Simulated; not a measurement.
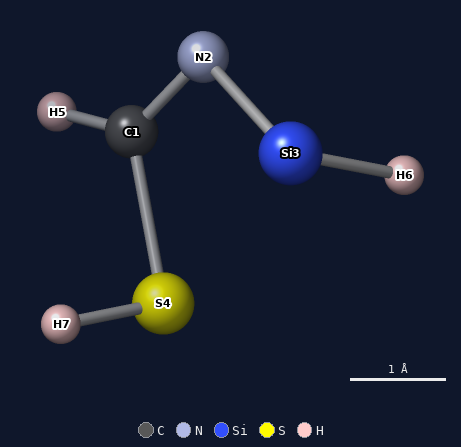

Figure 1. The input geometry (ball-and-stick view, seen at a tilt; atoms are numbered from 1 in the order of the input). Bond lengths as drawn: C–H 1.09 Å, C–N 1.24 Å, C–S 1.87 Å, H–S 1.35 Å, H–Si 1.53 Å and N–Si 1.83 Å.

Single-point calculation, with input and output: CH3NSSi

CH3NSSi, computed with RKS r2SCAN-D4/def2-TZVPP.

The geometry comes from this level: PBE0-D4/def2-TZVP.

### The input
```yaml
crystal:
  periodic: [false, false, false]
  atoms:
    - {symbol: C, position_ang: [-1.210962, -0.083344, -0.214756]}
    - {symbol: N, position_ang: [-0.493426, 0.021629, 0.791782]}
    - {symbol: Si, position_ang: [1.225489, -0.067415, 0.184375]}
    - {symbol: S, position_ang: [-0.298616, 0.035027, -1.841829]}
    - {symbol: H, position_ang: [-2.294854, -0.178548, -0.286023]}
    - {symbol: H, position_ang: [1.395435, 1.445273, 0.079927]}
    - {symbol: H, position_ang: [-0.383840, -1.268581, -2.166590]}
basis:
  gaussian: {orbitals: def2-TZVPP}
hamiltonian: {xc: r2scan, dispersion: d4}
```

Run on 2 threads of Arm Neoverse V2, 23 GiB of memory available, shared host.

Launch command:
```bash
dft run in.yaml --threads 2 --pin off --events-out ev --progress --plain --max-ram 4352MiB
```

### Output
```
Functional definition: r2SCAN
  name "r2SCAN"
  cite "Furness, Kaplan, Ning, Perdew & Sun, J. Phys. Chem. Lett. 11, 8208 (2020) doi:10.1021/acs.jpclett.0c02405"
  cite "Furness, Kaplan, Ning, Perdew & Sun, J. Phys. Chem. Lett. 11, 9248 (2020) doi:10.1021/acs.jpclett.0c03077"
  parent r2scan
  parameter k0 = 0.174
  parameter k1 = 0.065
  parameter a1 = 4.9479
  exchange = r2scan_x(k0 = k0, k1 = k1, a1 = a1)
  correlation = r2scan_c
1084 factors; their error is unknown
mean field evaluation 1: about -21275.3273 eV, gradient 6.8e1 eV
mean field evaluation 2: about -21148.2238 eV, gradient 1.9e2 eV
mean field evaluation 4: about -21285.0714 eV, gradient 1.6e1 eV
mean field evaluation 8: about -21285.6831 eV, gradient 9.1e-2 eV
mean field evaluation 16: about -21285.6586 eV, gradient 1.6e-4 eV
mean field -21285.65858762 eV, -782.2335251576 hartree, gradient 2.3e-5 eV, S^2 0.000000; 0 other end points of the search recorded, 0 dependent functions left out
reference -21285.65859819 eV, -782.2335255460 hartree; 23, 23 occupied and 165, 165 virtual orbitals, 1084 factors
Total energy: -21285.70245918 eV, -782.2351374076 hartree
```

### Key numbers

```tsv
quantity	value
outcome	converged
total energy	−21285.7025 eV
mean-field energy	−21285.6586 eV
dispersion energy	−0.0439 eV
SCF solution under orbital rotations	stable
wall time	5 s (CPU time 9.6 s)
peak memory	0.23 GiB
```
